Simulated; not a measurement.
# The hydrogen interstitial H_i (antibonding, by C) in SiC (P6_3mc) at charge −1, part 2 of 2

Aim: the structure, spin and electronic states of H_i (antibonding, by C) in SiC (P6_3mc) with charge −1. The model is a cell of 108 host atoms with 1 H put in.

Plane-wave PAW DFT, r2SCAN; relaxation and single points of a defect supercell at fixed charge in a uniform background.

So far: Set-up; Geometry, r2SCAN.

## Step 2: Geometry, r2SCAN (continued)

Level of this step: plane-wave PAW DFT, r2SCAN; relaxation of all atoms of a defect supercell at fixed charge in a uniform background; PAW set soft_1.

Relaxation path:

| step | energy less that of the first step (eV) | largest force component (eV/Å) |
| --- | --- | --- |
| 1 | 0.0000 | 3.3382 |
| 2 | -2.8760 | 1.2593 |
| 3 | -3.8319 | 0.1848 |
| 4 | -3.8573 | 0.1982 |
| 5 | -3.8714 | 0.2930 |
| 6 | -3.8868 | 0.5176 |
| 7 | -3.9024 | 0.3071 |
| 8 | -3.9191 | 0.1562 |
| 9 | -3.9294 | 0.2947 |
| 10 | -3.9311 | 0.3579 |
| 11 | -3.9650 | 0.4746 |
| 12 | -4.0358 | 0.8464 |
| 13 | -4.2439 | 1.1577 |
| 14 | -4.3481 | 1.7849 |
| 15 | -4.4486 | 1.5589 |
| 16 | -4.4984 | 0.1014 |
| 17 | -4.5019 | 0.1135 |
| 18 | -4.5061 | 0.0388 |
| 19 | -4.5063 | 0.0122 |

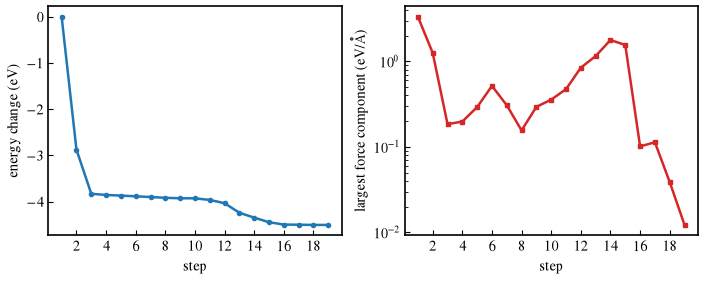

Energy and largest force along the relaxation.

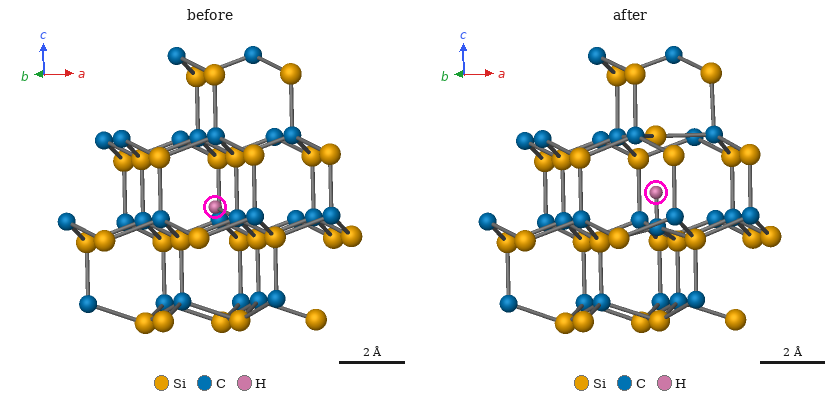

Before and after: the atoms that start within 5 Å of the centre. H109, which moves most, is ringed if it is among them.

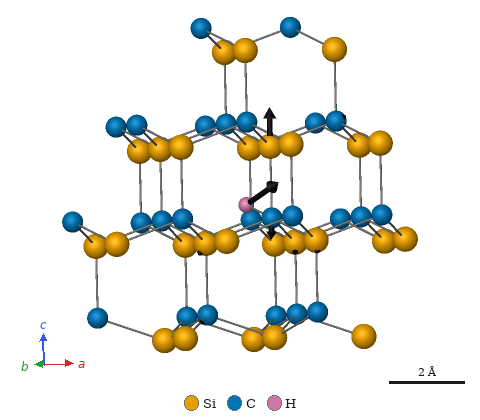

Displacements in the relaxation from the typed sites near the centre, exaggerated, the mean shift taken out; the longest in the cell stands for 1.10 Å.

The atoms that moved most (Å, from the sites as typed, ahead of the random displacement, the mean shift of all atoms taken out):

| atom | dx | dy | dz | length |
| --- | --- | --- | --- | --- |
| H109 | 0.877 | -0.507 | 0.427 | 1.099 |
| Si51 | 0.001 | 0.002 | 0.652 | 0.652 |
| C59 | -0.018 | 0.007 | -0.288 | 0.289 |
| Si53 | -0.049 | -0.010 | -0.077 | 0.091 |
| Si101 | -0.018 | 0.043 | -0.077 | 0.090 |
| Si89 | 0.011 | -0.008 | -0.074 | 0.075 |
| C93 | 0.048 | 0.035 | 0.032 | 0.068 |
| C56 | -0.044 | 0.004 | -0.051 | 0.068 |

The largest force component ends at 0.0122 eV/Å, within the tolerance of 0.02 eV/Å. The energy fell by 4.51 eV, counted from the randomly displaced start.

Neighbours of H109 at the end:

| atom | distance (Å) |
| --- | --- |
| C59 | 1.089 |
| Si51 | 1.768 |
| Si101 | 2.377 |
| Si53 | 2.379 |
| Si89 | 2.397 |
| C57 | 2.551 |
| C45 | 2.590 |
| C93 | 2.594 |

Among the bonds that opened: Si51–C59 1.92 to 2.86 Å.

## Step 3: Single point

The relaxed structure is kept and the sampling changed to a 2×2×2 shifted mesh. This run also reports how far each state near the gap is spread, and the spin density at the nuclei.

The sampling is now a 2×2×2 shifted mesh.

File qm1_M2.point/input.yaml:

```yaml
crystal:
  checkpoint: "../qm1_M2.relax.run"
  host: checkpoint
total_charge: -1
basis:
  ecutwfc: 500
  xc_grid: 2
hamiltonian:
  xc: r2scan
  pseudopotentials: { kind: paw, paw: { folder: soft_1 } }
kpoints:
  mp_grid: { grid: [2, 2, 2], shift: [0.5, 0.5, 0.5] }
magnetization:
  spin_polarized: true
  initial_magnetization: 2
  spin_locking: { lock_magnetization: hard }
scf:
  occupations: { method: fermi_dirac, width: 0.01 }
  max_iter: 80
output:
  forces: true
  eigenvalues: true
  charged_corrections:
    epsilon: [7.09, 7.09, 7.35]
    static_epsilon: [10.43, 10.43, 10.95]
    defect_position: [0.490717, 0.509283, 0.565909]
  eigenstates: { localisation: true }
  populations: true
  efg: {}
checkpoint:
  read: "../qm1_M2.relax.run"
  write: "../qm1_M2.point.run"
  compress: false
  write_wavefunctions: false
  write_every: 100000
```

On the command line:

```bash
> dft run input.yaml --threads 8 --pin off --max-ram 15073MiB --backend cpu --events-out ev --progress --plain --runs-dir out
```

Numbers of over 12 decimals in the logs are rounded to 6 here.

What it wrote:

```text
[...]
crystal.checkpoint: the structure is that of <dir>, a `relax` run, at its step 19: its result, under r2scan at a charge of -1 e; 109 atoms read, 0 with a starting moment; crystal.structure_sha256 for this input is
[...]
Crystal: 109 atoms, lattice volume = 1167.076 Å³
Basis set: ecut = 500 eV, 29623 PW (Γ), exchange–correlation on 144×144×240 points (8 copies of the dense FFT grid, shifted against one another)
Bands: 327, of which v1, the nominal top of the filled ones, is band 217 counted from 1 (216 counted from 0)
Symmetry: 1 space group operations
[...]
k-points: 4 of 8 (time reversal used)
[...]
Stability of the state it starts from, as read at its close in the collinear treatment: not read, because the mixer in use, unlike msr1, does not test its closes by its own steps (another_mixer); its run was given moments
Starting moments: Σ|m| = 2 μB on 109 of 109 sites; this step starts from the density that it was given
[...]
SCF iter  12: F=-48132.019596 eV  HF=-48132.019596 eV  |F-HF|=2.45e-9  |Δ(HF+E_count)|=   5.70e-9  Δρ=3.49e-7 (↑3.42e-7 ↓3.49e-7)  dr2=6.66e-9  dr2_τ=2.31e-11  dr2_m=1.63e-10  M=2.000 μB ∫|m|=2.129 μB  ethr=4.38e-12  ⟨swp⟩=3.0  Hψ=5230  notcnv=0
SCF 1 converged in 12 iterations: F = -48132.019596 eV  dr2 = 6.66e-9
[...]
this state was not tested for a lower state beside it, because the mixer in use, unlike msr1, does not test its closes by its own steps (another_mixer; see scf.mixing.algorithm and scf.lower_state_search)
SCF converged after 12 iterations
Magnetization: 2.0000 μB (218.0000 up, 216.0000 down)
Absolute magnetization: 2.1344 μB (∫|ρ↑−ρ↓|, with the PAW one-centre terms)
[...]
Per-site moments (μB) at R_I (Å): [(0.00271422, 0.785827), (0.00261922, 0.783862), (0.00522209, 0.786313), [... 106 left out ...]
Free energy (F): -48132.019596 eV
[...]
Internal energy: -48132.015678 eV  (E = F + TS)
E sigma→0 (E₀):  -48132.017637 eV
Entropy (-TS):   -0.003918 eV (-0.036 meV/atom)
Fermi energy:    11.462976 (↑ 11.657175, ↓ 10.044849) eV
[...]
--- Forces (eV/Å), atoms counted from 1 ---
  atom   1  Si     0.07013687    -0.03419544     0.07496692
  atom   2  Si    -0.10355075     0.07687017     0.04229754
  [... 12 atoms left out ...]
  atom  15  Si     0.02879029     0.01755921    -0.00167168
  [... 7 atoms left out ...]
  atom  23  C     -0.03236075     0.02827111    -0.00670603
  [... 27 atoms left out ...]
  atom  51  Si     0.07364708    -0.02964647     0.08396378
  [... 1 atom left out ...]
  atom  53  Si     0.04795422     0.00370663    -0.03337579
  [... 3 atoms left out ...]
  atom  57  C     -0.07669268     0.02014687    -0.05683638
  [... 1 atom left out ...]
  atom  59  C     -0.04330911     0.04269679    -0.05760940
  [... 3 atoms left out ...]
  atom  63  Si     0.02276495    -0.01424912    -0.00579750
  [... 7 atoms left out ...]
  atom  71  C     -0.02776648     0.03757099    -0.00749246
  [... 29 atoms left out ...]
  atom 101  Si     0.01855796    -0.04665459    -0.02610559
  [... 7 atoms left out ...]
  atom 109  H      0.00349688    -0.00728081     0.01969414
  max |Σ_I F_I| component: 4.67e-2 eV/Å
--- PAW observables at the nuclei: V_zz in 10²¹ V/m², potentials from the cell's mean, atoms counted from 1 ---
  [... 28 lines on atoms farther from the defect left out ...]
  atom  15  Si V_zz =    -0.377177   η = 0.8428   by run symmetry: allowed
            electrostatic potential = -1360.543543 V   contact ρ = 12850.902667 e/Å³   contact ρ_s (e/Å³): all electrons +0.099503, valence +0.096325
  [... 14 lines on atoms farther from the defect left out ...]
  atom  23  C  V_zz =    +0.118779   η = 0.7535   by run symmetry: allowed
[...]
atom  51  Si V_zz =    +3.374268   η = 0.0076   by run symmetry: allowed
[...]
atom  53  Si V_zz =    -0.643890   η = 0.7550   by run symmetry: allowed
[...]
atom  57  C  V_zz =    +0.668879   η = 0.1143   by run symmetry: allowed
[...]
atom  59  C  V_zz =    +1.732588   η = 0.0034   by run symmetry: allowed
[...]
atom  63  Si V_zz =    -0.330787   η = 0.8426   by run symmetry: allowed
[...]
atom  71  C  V_zz =    +0.115062   η = 0.7847   by run symmetry: allowed
[...]
atom 101  Si V_zz =    -0.652006   η = 0.7640   by run symmetry: allowed
[...]
atom 109  H  V_zz =    +3.644837   η = 0.0010   by run symmetry: allowed
[...]
F Makov-Payne    = n/a  (the rows are of the electrons' constant alone; dft place-levels tells what screens the charge)
[...]
--- Band table (eV; the first three rows and the last of 8) ---
[...]
[... further k-points left out ...]
--- Löwdin populations: 109 sites ---
  site symbol       q [e]    m [muB]
     0     Si      2.9702     0.0104
     1     Si      2.9684     0.0121
  [... 12 atoms left out ...]
    14     Si      2.9817     0.0243
  [... 7 atoms left out ...]
    22      C      4.9508     0.0068
  [... 27 atoms left out ...]
    50     Si      3.1488     0.4442
  [... 1 atom left out ...]
    52     Si      2.9653     0.0087
  [... 3 atoms left out ...]
    56      C      4.9479     0.0153
  [... 1 atom left out ...]
    58      C      4.8671     0.0397
  [... 3 atoms left out ...]
    62     Si      2.9817     0.0243
  [... 7 atoms left out ...]
    70      C      4.9508     0.0068
  [... 29 atoms left out ...]
   100     Si      2.9652     0.0088
  [... 7 atoms left out ...]
   108      H      0.8683    -0.0039
  spilling = 0.010472 (of n_electrons = 434.000000)
```

Wall time 4.2 min (8 threads of Arm Neoverse V2, shared host); peak memory 11 GiB; 33 min of CPU time.

Under r2SCAN at a 2×2×2 shifted mesh the largest force component on this structure is 0.15 eV/Å, so it isn't at rest in these settings.

From eigenstates.tsv, first k-point; energies on the run's zero. The participation number counts the atoms that a state is spread over, of 109; bands count from 0.

| spin | band | energy (eV) | occupation | participation | largest share on | share |
| --- | --- | --- | --- | --- | --- | --- |
| down | 210 | 8.114 | 1.00 | 76.5 | C34 | 0.02 |
| down | 211 | 8.244 | 1.00 | 71.7 | C20 | 0.03 |
| down | 212 | 8.340 | 1.00 | 77.8 | C106 | 0.02 |
| down | 213 | 8.374 | 1.00 | 73.7 | C46 | 0.03 |
| down | 214 | 8.444 | 1.00 | 82.9 | C72 | 0.02 |
| down | 215 | 8.583 | 1.00 | 78.0 | C34 | 0.02 |
| down | 216 | 11.361 | 0.00 | 30.3 | Si51 | 0.14 |
| down | 217 | 11.712 | 0.00 | 100.8 | Si75 | 0.02 |
| down | 218 | 11.903 | 0.00 | 69.7 | Si64 | 0.03 |
| down | 219 | 11.992 | 0.00 | 98.2 | Si75 | 0.02 |
| down | 220 | 12.167 | 0.00 | 83.7 | Si51 | 0.03 |
| up | 212 | 8.325 | 1.00 | 77.6 | C106 | 0.02 |
| up | 213 | 8.359 | 1.00 | 73.5 | C46 | 0.03 |
| up | 214 | 8.427 | 1.00 | 83.2 | C72 | 0.02 |
| up | 215 | 8.570 | 1.00 | 77.5 | C34 | 0.02 |
| up | 216 | 10.447 | 1.00 | 13.0 | Si51 | 0.24 |
| up | 217 | 11.638 | 0.87 | 99.6 | Si40 | 0.02 |
| up | 218 | 11.803 | 0.00 | 72.9 | Si64 | 0.03 |
| up | 219 | 11.921 | 0.00 | 97.8 | Si75 | 0.02 |
| up | 220 | 12.062 | 0.00 | 76.9 | Si39 | 0.02 |
| up | 221 | 12.357 | 0.00 | 101.1 | Si17 | 0.02 |
| up | 222 | 12.681 | 0.00 | 95.5 | Si99 | 0.02 |

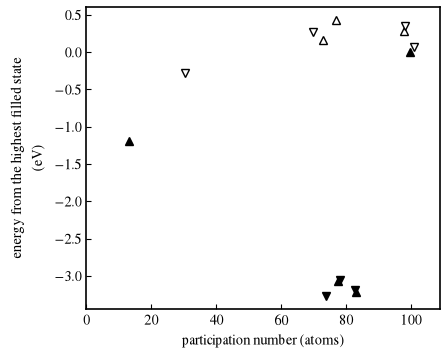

States next to the filling edge at the first k-point: energy against spread. Filled marks are occupied, open marks empty; triangles up and down are the spins.

Valence electrons by atom (Löwdin), nearest atoms first, with the excess over far atoms of the same element, which can also hold differences between inequivalent host sites (the log counts sites from 0):

| atom | distance from the centre (Å) | electrons | excess |
| --- | --- | --- | --- |
| H109 | 1.10 | 0.868 | - |
| C59 | 1.23 | 4.867 | -0.090 |
| Si101 | 1.93 | 2.965 | -0.015 |
| Si53 | 1.94 | 2.965 | -0.015 |
| C71 | 2.31 | 4.951 | -0.006 |
| C23 | 2.31 | 4.951 | -0.006 |
| C57 | 2.36 | 4.948 | -0.009 |
| Si51 | 2.44 | 3.149 | 0.169 |

The largest moments in the atoms' spheres: Si51 0.08, C67 0.02, C55 0.01, C103 0.01, C43 0.01, C31 0.01 μB.

Contact couplings A = (2/3) μ0 ge μB gN μN ρs / (2S h), for each element's most abundant magnetic isotope:

| atom | isotope | distance from the centre (Å) | contact spin density (e/Å³) | A (MHz) |
| --- | --- | --- | --- | --- |
| Si51 | 29Si | 2.44 | 1.53 | -100.5 |
| C59 | 13C | 1.23 | 0.267 | 22.3 |
| C45 | 13C | 3.38 | 0.209 | 17.4 |
| C93 | 13C | 3.38 | 0.209 | 17.4 |
| Si85 | 29Si | 4.84 | 0.250 | -16.5 |
| Si37 | 29Si | 4.84 | 0.247 | -16.3 |
| C57 | 13C | 2.36 | 0.174 | 14.5 |
| C82 | 13C | 7.41 | 0.164 | 13.6 |
| C36 | 13C | 8.89 | 0.155 | 12.9 |
| C67 | 13C | 5.39 | 0.148 | 12.3 |

From the caveats of place-levels on the r2SCAN run of this state at a 2×2×2 shifted mesh, each cut to its opening words:

- charge −1 (2 μB): it parts from the run at its places by a charge that spreads by about 3.9 Å along one vector (1.4 Å or more is wide), by its potential at epsilon [7.09, 7.09, [...]
- charge −1 (2 μB): its alignment with the host at atomic sites is doubtful: the mean over the far sites moves by -0.1634 eV from their farther parts to their nearer, more than [...]
- charge −1 (2 μB): its sublattices stand up to 0.0236 Å off the host's, which by the two runs' forces adds about +0.02 eV to its energy against the host's, and moves the band [...]
- charge −1 (2 μB): its moments are held at its close (magnetization.spin_locking), by a field of 0.186 eV a Bohr magneton, and its energy and levels are of the state that this [...]
- charge −1 (2 μB): flagged: stability check not made

## Step 4: Results

```
charge                                                                 : −1
total moment                                                           : 2.00 μB, locked in the input
energy over the lowest state of this charge, uncorrected               : 0.53 eV
energy gained in the first finished relaxation of this state as set up : 4.51 eV, from the start as set up
largest displacement from the places given at the start                : 1.10 Å
neighbours of H109                                                     : C 1.09, Si 1.77, Si 2.38, Si 2.38, Si 2.40, C 2.55, C 2.59, C 2.59 Å
states at the filling edge                                             : filled in part
```

What this shows: At charge −1 the cell relaxes by 4.51 eV from its start (a figure that depends in part on that start) in its first finished relaxation; after the last one (r2SCAN) atoms stand up to 1.10 Å from the places given at the start. place-levels (r2SCAN) holds charge −1 at 0 μB (lowest) and 2 μB (0.49 eV over the lowest), and puts (0/−1) at 2.27 eV above the valence top, with a gap of 2.37 eV. Another run of this charge, with another spin or start, lies 0.53 eV lower under r2SCAN at a 2×2×2 shifted mesh, so this is not the ground state. The energy fell by 4.506 eV from the randomly displaced start; against the sites as typed, H109 ends farthest off, by 1.10 Å, once the mean shift is taken out. H109 ends 1.10 Å from where it was put, so the defect's name tells the start alone. Under r2SCAN at a 2×2×2 shifted mesh, some levels at the filling edge are filled in part, under a smearing of 0.01 eV. Under r2SCAN the spin or a carrier reads as spread out; as far as it is, those hyperfine couplings shrink as the cell grows and aren't those of a centre alone. What this leaves open: r2SCAN makes the gap too small and tends to spread out bound carriers; force components of up to 0.15 eV/Å remain in a run at the final settings.

[Logs are printed without paths, hosts, clocks, repeated set-up lines and the standing remarks that a program may print on its own settings, such as how far it seeks lower states.]

[Hosts, paths, dates, database ids (printed as entryN), source tags and the programs' standing remarks are cut or masked in the printed files.]

[A defect's name tells the site on which it was built; relaxed atoms can leave that site.]

[For some hosts the program warned that the k-mesh of the response run may be too coarse for force constants and the static dielectric constant; such warnings are not shown here.]
